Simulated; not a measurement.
# AlBH2 (triplet): correlated methods under varied settings at distance B1–Al2 = 1.545 Å

Aim: run AlBH2 (triplet) at one geometry under a spread of methods and options, and see what each costs and gives.

Program: an electronic-structure code, Gaussian basis. Level of theory: the settings change from run to run. These are calculated values, not measurements.

16 further runs of the same task are left out: 10 that didn't finish, 6 set aside as unsound or not needed.

## (1) The geometry

The geometry derives from a PBE0/def2-TZVP stationary point (not a proven minimum). One bond is set to the value named and the two fragments are kept rigid.

4 atoms, charge 0, spin multiplicity 3.

Atoms are counted from 1 here; the program's logs count them from 0.

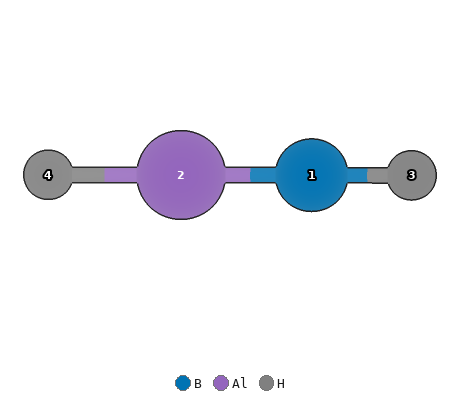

The geometry (boron blue, aluminium purple, hydrogen grey); atoms are numbered from 1 in the order of the file.

Geometry (Å):

```xyz
4
AlBH2
B     0.00000    0.00000   -0.86942
Al    0.00000    0.00000    0.67558
H     0.00000    0.00000   -2.05251
H     0.00000    0.00000    2.24636
```

## (2) NEVPT2(2,7)/6-31G

Input file in.yaml:

```yaml
crystal:
  periodic: [false, false, false]
  atoms:
    - {symbol: B, position_ang: [0.000000, 0.000000, -0.869422]}
    - {symbol: Al, position_ang: [0.000000, 0.000000, 0.675578]}
    - {symbol: H, position_ang: [0.000000, 0.000000, -2.052511]}
    - {symbol: H, position_ang: [0.000000, 0.000000, 2.246356]}
basis:
  gaussian: {orbitals: 6-31G}
magnetization: {spin_polarized: false, initial_magnetization: 2}
correlation: {method: sc_nevpt2, electrons: outside_noble_gas, active_space: {window: {electrons: 2, orbitals: 7}}}
```

Run with:

```sh
$ dft run in.yaml --threads 1 --pin off --events-out ev --progress --plain --max-ram 2393MiB
```

Standard output:

```text
Functional definition: HF
  name "HF"
  cite "Fock, Z. Phys. 61, 126 (1930) doi:10.1007/BF01340294"
  parent pbe
  exchange = exact_x
  correlation = 0
328 factors; integrals over basis functions are off by at most 2.1e-4 eV
mean field evaluation 1: about -7278.8740 eV, gradient 1.0e1 eV
mean field evaluation 2: about -7278.8796 eV, gradient 1.0e1 eV
mean field evaluation 4: about -7279.4602 eV, gradient 9.9e-1 eV
mean field evaluation 8: about -7279.4668 eV, gradient 4.0e-4 eV
mean field -7279.46679991 eV, -267.5154706968 hartree, gradient 2.2e-6 eV, S^2 2.000000; 0 other end points of the search recorded, 0 dependent functions left out
reference -7279.46679991 eV, -267.5154706968 hartree; 11, 9 occupied and 15, 17 virtual orbitals, 328 factors
state -7279.65657840 eV, -267.5224449277 hartree
state -7279.65657840 eV, -267.5224449277 hartree; corrected -7281.39252897 eV, -267.5862399345 hartree
WARN: 3 active orbitals are nearly empty or full. The corrections depend on them more than the energy does, and are more stable in an active space without them
Total energy: -7281.39252897 eV, -267.5862399345 hartree
```

It took 0.45 s on 1 thread of Arm Neoverse V2, shared host.

From the report: 8 determinants; active occupations 0.99, 0.99, 0.01, 0.01, 0.00, 0.00, 0.00. The report marks this result as in doubt.

## (3) NEVPT2(2,3)/cc-pVDZ

Edit in.yaml of step 2 so:

```diff
@@ -8,4 +8,4 @@
 basis:
-  gaussian: {orbitals: 6-31G}
+  gaussian: {orbitals: cc-pVDZ}
 magnetization: {spin_polarized: false, initial_magnetization: 2}
-correlation: {method: sc_nevpt2, electrons: outside_noble_gas, active_space: {window: {electrons: 2, orbitals: 7}}}
+correlation: {method: sc_nevpt2, electrons: outside_noble_gas, active_space: {window: {electrons: 2, orbitals: 3}}}
```

The command is unchanged.

Standard output:

```text
Functional definition: HF
  name "HF"
  cite "Fock, Z. Phys. 61, 126 (1930) doi:10.1007/BF01340294"
  parent pbe
  exchange = exact_x
  correlation = 0
401 factors; integrals over basis functions are off by at most 9.4e-4 eV
mean field evaluation 1: about -7279.8680 eV, gradient 1.2e1 eV
mean field evaluation 2: about -7279.9434 eV, gradient 1.2e1 eV
mean field evaluation 4: about -7280.7406 eV, gradient 1.3e0 eV
mean field evaluation 8: about -7280.7516 eV, gradient 1.2e-3 eV
mean field -7280.75163197 eV, -267.5626874042 hartree, gradient 1.9e-6 eV, S^2 2.000000; 0 other end points of the search recorded, 0 dependent functions left out
reference -7280.75163197 eV, -267.5626874042 hartree; 11, 9 occupied and 31, 33 virtual orbitals, 401 factors
state -7280.75163197 eV, -267.5626874042 hartree
state -7280.75163197 eV, -267.5626874042 hartree; corrected -7283.98675325 eV, -267.6815759185 hartree
WARN: 1 active orbitals are nearly empty or full. The corrections depend on them more than the energy does, and are more stable in an active space without them
Total energy: -7283.98675325 eV, -267.6815759185 hartree
```

It took 0.45 s on 1 thread of Arm Neoverse V2, shared host.

From the report: 2 determinants; active occupations 1.00, 1.00, 0.00. The report marks this result as in doubt.

## (4) BCCD on ROHF/cc-pVDZ

Edit in.yaml of step 3 so:

```diff
@@ -10,2 +10,3 @@
 magnetization: {spin_polarized: false, initial_magnetization: 2}
-correlation: {method: sc_nevpt2, electrons: outside_noble_gas, active_space: {window: {electrons: 2, orbitals: 3}}}
+correlation: {method: bccd, electrons: valence, diis_vectors: 2}
+scf: {omitted_lower_state_checks: [cluster_reference]}
```

Same command.

Standard output, shortened:

```text
Functional definition: HF
  name "HF"
  cite "Fock, Z. Phys. 61, 126 (1930) doi:10.1007/BF01340294"
  parent pbe
[...]
401 factors; integrals over basis functions are off by at most 9.4e-4 eV
[...]
mean field -7280.75163197 eV, -267.5626874042 hartree, gradient 1.9e-6 eV, S^2 2.000000; 0 other end points of the search recorded, 0 dependent functions left out
6 core orbitals not correlated: weight in the atoms' cores, before any rotation towards them, 1.000 or more for the frozen orbitals, at most 0.000 for the correlated occupied ones
reference -7280.75163197 eV, -267.5626874042 hartree; 5, 3 occupied and 31, 33 virtual orbitals, 401 factors
second order -3.17419895 eV of doubles, -0.04530234 eV of singles
cycle   1  -3.82439596 eV  change   -6.0e-1 eV  update   5.9e-2
[...]
cycle  11  -4.02676263 eV  change    2.3e-6 eV  update   8.2e-6
Total energy: -7284.77839460 eV, -267.7106682014 hartree
Checks for a lower state left out: cluster_reference
```

It took 0.57 s on 1 thread of Arm Neoverse V2, shared host.

From the report: correlation -4.0268 eV; largest double amplitude 0.05.

## (5) BCCD on UHF/6-31G

Input file in.yaml:

```yaml
crystal:
  periodic: [false, false, false]
  atoms:
    - {symbol: B, position_ang: [0.000000, 0.000000, -0.869422]}
    - {symbol: Al, position_ang: [0.000000, 0.000000, 0.675578]}
    - {symbol: H, position_ang: [0.000000, 0.000000, -2.052511]}
    - {symbol: H, position_ang: [0.000000, 0.000000, 2.246356]}
basis:
  gaussian: {orbitals: 6-31G}
magnetization: {spin_polarized: true, initial_magnetization: 2}
correlation: {method: bccd, electrons: outside_noble_gas}
output: {forces: true}
```

The command is unchanged.

Standard output, shortened:

```text
Functional definition: HF
  name "HF"
  cite "Fock, Z. Phys. 61, 126 (1930) doi:10.1007/BF01340294"
  parent pbe
[...]
328 factors; integrals over basis functions are off by at most 2.1e-4 eV
[...]
mean field -7279.55126133 eV, -267.5185745967 hartree, gradient 4.9e-6 eV, S^2 2.014379; 0 other end points of the search recorded, 0 dependent functions left out
6 core orbitals not correlated: weight in the atoms' cores, before any rotation towards them, 1.000 or more for the frozen orbitals, at most 0.000 for the correlated occupied ones
reference -7279.55126133 eV, -267.5185745967 hartree; 5, 3 occupied and 15, 17 virtual orbitals, 328 factors
second order -1.81025713 eV of doubles, -0.00000000 eV of singles
cycle   1  -2.21305125 eV  change   -4.0e-1 eV  update   5.6e-2
[...]
cycle  12  -2.40594186 eV  change   -6.2e-7 eV  update   7.0e-7
[...]
Total energy: -7281.95720319 eV, -267.6069913292 hartree
Atom 0 at     0.000000     0.000000    -0.869422 Å, force     0.000000     0.000000   -16.669095 eV/Å
Atom 1 at     0.000000     0.000000     0.675578 Å, force     0.000000     0.000000    16.420287 eV/Å
Atom 2 at     0.000000     0.000000    -2.052511 Å, force    -0.000000    -0.000000    -0.268265 eV/Å
Atom 3 at     0.000000     0.000000     2.246356 Å, force    -0.000000    -0.000000     0.517073 eV/Å
Dipole moment:    -0.000000    -0.000000     0.252129 e Å
```

Run time: 0.61 s. Hardware: 1 thread of Arm Neoverse V2, shared host.

From the report: ⟨S²⟩ of the determinant 2.014 (pure triplet: 2.00); correlation -2.4059 eV; largest double amplitude 0.07.

## (6) CASSCF(4,4)/6-31G

Edit in.yaml of step 5 so:

```diff
@@ -9,4 +9,5 @@
   gaussian: {orbitals: 6-31G}
-magnetization: {spin_polarized: true, initial_magnetization: 2}
-correlation: {method: bccd, electrons: outside_noble_gas}
+magnetization: {spin_polarized: false, initial_magnetization: 2}
+hamiltonian: {pseudopotentials: {relativity: scalar}}
+correlation: {active_space: {window: {electrons: 4, orbitals: 4}, states: [{multiplicity: 3, weights: [0.5, 0.5, 1]}, {multiplicity: 5, weights: [1]}], root: 0}}
 output: {forces: true}
```

Launched as before.

Standard output, shortened:

```text
Functional definition: HF
  name "HF"
  cite "Fock, Z. Phys. 61, 126 (1930) doi:10.1007/BF01340294"
  parent pbe
[...]
538 factors; integrals over basis functions are off by at most 8.8e-8 eV
[...]
mean field -7290.44588003 eV, -267.9189444495 hartree, gradient 1.9e-6 eV, S^2 2.000000; 0 other end points of the search recorded, 0 dependent functions left out
reference -7290.44588003 eV, -267.9189444495 hartree; 11, 9 occupied and 15, 17 virtual orbitals, 538 factors
state -7290.22738798 eV, -267.9109150148 hartree
state -7286.07939934 eV, -267.7584792437 hartree
state -7286.06516709 eV, -267.7579562183 hartree
state -7283.42798238 eV, -267.6610414678 hartree
an earlier search ended where averaged states of different weights were degenerate, so these states were given the mean of their weights and the orbitals were optimised with it; in the result, neighbours among these states lie up to 1.4e-2 eV apart
[...]
Total energy: -7290.22738798 eV, -267.9109150148 hartree
Relativity: scalar
Atom 0 at     0.000000     0.000000    -0.869422 Å, force    -0.000000    -0.000000   -16.756801 eV/Å
Atom 1 at     0.000000     0.000000     0.675578 Å, force    -0.000000     0.000000    16.437827 eV/Å
Atom 2 at     0.000000     0.000000    -2.052511 Å, force     0.000000    -0.000000     0.126961 eV/Å
Atom 3 at     0.000000     0.000000     2.246356 Å, force     0.000000    -0.000000     0.192013 eV/Å
Dipole moment:     0.000000    -0.000000     0.261723 e Å
```

It took 1.1 s on 1 thread of Arm Neoverse V2, shared host.

From the report: 36 determinants; active occupations (of the averaged states) 1.41, 1.23, 0.75, 0.60.

## (7) CCSDT(Q)/B on UHF/6-31G

Input file in.yaml:

```yaml
crystal:
  periodic: [false, false, false]
  atoms:
    - {symbol: B, position_ang: [0.000000, 0.000000, -0.869422]}
    - {symbol: Al, position_ang: [0.000000, 0.000000, 0.675578]}
    - {symbol: H, position_ang: [0.000000, 0.000000, -2.052511]}
    - {symbol: H, position_ang: [0.000000, 0.000000, 2.246356]}
basis:
  gaussian: {orbitals: 6-31G}
magnetization: {spin_polarized: true, initial_magnetization: 2}
correlation: {method: ccsdt_q_b, electrons: outside_noble_gas}
```

Launched as before.

Standard output, shortened:

```text
Functional definition: HF
  name "HF"
  cite "Fock, Z. Phys. 61, 126 (1930) doi:10.1007/BF01340294"
  parent pbe
[...]
538 factors; integrals over basis functions are off by at most 8.8e-8 eV
[...]
mean field -7279.55143661 eV, -267.5185810382 hartree, gradient 5.2e-6 eV, S^2 2.014379; 0 other end points of the search recorded, 0 dependent functions left out
6 core orbitals not correlated: weight in the atoms' cores, before any rotation towards them, 1.000 or more for the frozen orbitals, at most 0.000 for the correlated occupied ones
reference -7279.55143661 eV, -267.5185810382 hartree; 5, 3 occupied and 15, 17 virtual orbitals, 538 factors
second order -1.81027951 eV of doubles, -0.00000000 eV of singles
cycle   1  -2.20589235 eV  change   -4.0e-1 eV  update   5.9e-2
[...]
cycle  15  -2.47602077 eV  change    4.8e-7 eV  update   3.7e-7
perturbative correction -0.00307306 eV, -0.0001129327 hartree
Total energy: -7282.03053043 eV, -267.6096860558 hartree
```

Wall time 2.1 s (1 thread of Arm Neoverse V2, shared host).

From the report: ⟨S²⟩ of the determinant 2.014 (pure triplet: 2.00); correlation -2.4791 eV; T1 0.013; largest double amplitude 0.07.

## (8) HF/6-31G

Edit in.yaml of step 7 so:

```diff
@@ -9,3 +9,4 @@
   gaussian: {orbitals: 6-31G}
-magnetization: {spin_polarized: true, initial_magnetization: 2}
-correlation: {method: ccsdt_q_b, electrons: outside_noble_gas}
+magnetization: {spin_polarized: false, initial_magnetization: 2}
+hamiltonian: {xc: hf}
+output: {orbitals: {seedname: orbitals}}
```

Launched as before.

Standard output:

```text
Functional definition: HF
  name "HF"
  cite "Fock, Z. Phys. 61, 126 (1930) doi:10.1007/BF01340294"
  parent pbe
  exchange = exact_x
  correlation = 0
328 factors; integrals over basis functions are off by at most 2.1e-4 eV
mean field evaluation 1: about -7278.8740 eV, gradient 1.0e1 eV
mean field evaluation 2: about -7278.8796 eV, gradient 1.0e1 eV
mean field evaluation 4: about -7279.4602 eV, gradient 9.9e-1 eV
mean field evaluation 8: about -7279.4668 eV, gradient 4.0e-4 eV
mean field -7279.46679991 eV, -267.5154706968 hartree, gradient 2.3e-5 eV, S^2 2.000000; 0 other end points of the search recorded, 0 dependent functions left out
reference -7279.46679991 eV, -267.5154706968 hartree; 11, 9 occupied and 15, 17 virtual orbitals, 328 factors
Total energy: -7279.46679991 eV, -267.5154706968 hartree
```

Wall time 0.15 s (1 thread of Arm Neoverse V2, shared host).

## (9) MRCISD+Q(4,3)/6-31G

Edit in.yaml of step 8 so:

```diff
@@ -8,5 +8,5 @@
 basis:
-  gaussian: {orbitals: 6-31G}
+  gaussian: {orbitals: 6-31G, fitting: {mean_field: def2-universal-jkfit}}
 magnetization: {spin_polarized: false, initial_magnetization: 2}
-hamiltonian: {xc: hf}
-output: {orbitals: {seedname: orbitals}}
+hamiltonian: {pseudopotentials: {relativity: scalar}}
+correlation: {method: fic_mrcisd_q, electrons: outside_noble_gas, active_space: {window: {electrons: 4, orbitals: 3}}}
```

Same command.

Standard output, shortened:

```text
Functional definition: HF
  name "HF"
  cite "Fock, Z. Phys. 61, 126 (1930) doi:10.1007/BF01340294"
  parent pbe
[...]
239 factors; integrals over basis functions are off by at most 7.8e-2 eV
[...]
mean field -7290.44555535 eV, -267.9189325177 hartree, gradient 2.1e-6 eV, S^2 2.000000; 0 other end points of the search recorded, 0 dependent functions left out
reference -7290.44555535 eV, -267.9189325177 hartree; 11, 9 occupied and 15, 17 virtual orbitals, 239 factors
state -7290.44555535 eV, -267.9189325177 hartree
contracted CI cycle   1: correlation 0.00000000 eV, 0.0000000000 hartree, residual 1.02e1 eV
contracted CI cycle   2: correlation -2.29066798 eV, -0.0841804958 hartree, residual 1.64e0 eV
contracted CI cycle   3: correlation -2.37785287 eV, -0.0873844812 hartree, residual 4.82e-1 eV
contracted CI cycle   4: correlation -2.38437586 eV, -0.0876241966 hartree, residual 1.54e-1 eV
contracted CI cycle   5: correlation -2.38499066 eV, -0.0876467902 hartree, residual 5.26e-2 eV
contracted CI cycle   6: correlation -2.38505630 eV, -0.0876492024 hartree, residual 1.65e-2 eV
contracted CI cycle   7: correlation -2.38506296 eV, -0.0876494470 hartree, residual 4.99e-3 eV
contracted CI cycle   8: correlation -2.38506363 eV, -0.0876494719 hartree, residual 1.53e-3 eV
contracted CI cycle   9: correlation -2.38506370 eV, -0.0876494742 hartree, residual 5.19e-4 eV
state -7290.44555535 eV, -267.9189325177 hartree; corrected -7292.99544468 eV, -268.0126392221 hartree
WARN: 1 active orbitals are nearly empty or full. The corrections depend on them more than the energy does, and are more stable in an active space without them
Total energy: -7292.99544468 eV, -268.0126392221 hartree
Relativity: scalar
```

It took 0.45 s on 1 thread of Arm Neoverse V2, shared host.

From the report: 2 determinants; active occupations 2.00, 1.00, 1.00. The report marks this result as in doubt.

## (10) NEVPT4(SD)(6,5)/6-31G

Input file in.yaml:

```yaml
crystal:
  periodic: [false, false, false]
  atoms:
    - {symbol: B, position_ang: [0.000000, 0.000000, -0.869422]}
    - {symbol: Al, position_ang: [0.000000, 0.000000, 0.675578]}
    - {symbol: H, position_ang: [0.000000, 0.000000, -2.052511]}
    - {symbol: H, position_ang: [0.000000, 0.000000, 2.246356]}
basis:
  gaussian: {orbitals: 6-31G}
magnetization: {spin_polarized: false, initial_magnetization: 2}
correlation: {method: fic_nevpt4_sd, electrons: outside_noble_gas, active_space: {window: {electrons: 6, orbitals: 5}}}
```

Same command.

Standard output, shortened:

```text
Functional definition: HF
  name "HF"
  cite "Fock, Z. Phys. 61, 126 (1930) doi:10.1007/BF01340294"
  parent pbe
[...]
328 factors; integrals over basis functions are off by at most 2.1e-4 eV
[...]
mean field -7279.46679991 eV, -267.5154706968 hartree, gradient 2.2e-6 eV, S^2 2.000000; 0 other end points of the search recorded, 0 dependent functions left out
reference -7279.46679991 eV, -267.5154706968 hartree; 11, 9 occupied and 15, 17 virtual orbitals, 328 factors
state -7279.90147007 eV, -267.5314445305 hartree
state -7279.90147007 eV, -267.5314445305 hartree; corrected -7281.87776109 eV, -267.6040718861 hartree
state -7279.90078293 eV, -267.5314192787 hartree
state -7279.90078293 eV, -267.5314192787 hartree; corrected -7281.89377714 eV, -267.6046604649 hartree
state -7279.90078293 eV, -267.5314192787 hartree; corrected -7281.89377714 eV, -267.6046604649 hartree
WARN: the results are in doubt because another end's mean lies 0.001 eV lower, and its corrected mean 0.016 eV higher
Total energy: -7281.89377714 eV, -267.6046604649 hartree
In doubt: another end's mean lies 0.001 eV lower, and its corrected mean 0.016 eV higher
```

It took 0.81 s on 1 thread of Arm Neoverse V2, shared host.

From the report: 24 determinants; active occupations 2.00, 1.97, 1.00, 1.00, 0.03. The program marks this result as in doubt; its last lines say why.

## (11) All runs side by side

Where basis and cores are those of an earlier FCI/6-31G run (-7282.0309 eV), and the state is the same kind, the miss against it is given. † marks a result that the program doubts.

```
                                                        level         correlated  functions  energy (eV)  from FCI (meV)    time
                                          NEVPT2(2,7)/6-31G †  outside noble gas         26   -7281.3925           638.4  0.45 s
                                        NEVPT2(2,3)/cc-pVDZ †  outside noble gas         42   -7283.9868                  0.45 s
                                         BCCD on ROHF/cc-pVDZ            valence         42   -7284.7784                  0.57 s
                                            BCCD on UHF/6-31G  outside noble gas         26   -7281.9572            73.7  0.61 s
CASSCF(4,4)/6-31G (lowest root of an average, relativity set)                            26   -7290.2274                   1.1 s
                                      CCSDT(Q)/B on UHF/6-31G  outside noble gas         26   -7282.0305             0.4   2.1 s
                                                     HF/6-31G                            26   -7279.4668          2564.1  0.15 s
                       MRCISD+Q(4,3)/6-31G (relativity set) †  outside noble gas         26   -7292.9954                  0.45 s
                                      NEVPT4(SD)(6,5)/6-31G †  outside noble gas         26   -7281.8938           137.1  0.81 s
```

## (12) Summary of results

```
quantity                           value
    runs                               9
quickest                HF/6-31G, 0.15 s
 slowest  CCSDT(Q)/B on UHF/6-31G, 2.1 s
```

Total energies in different bases, with other cores or another treatment of relativity can't be set against each other. CCSDT(Q)/B on UHF/6-31G took 14 times as long as HF/6-31G; the jobs differ in more than the method. Among the correlated runs with a miss given, it spans +0 to +638 meV. Hartree-Fock, CASSCF and CASCI lack dynamic correlation by design.
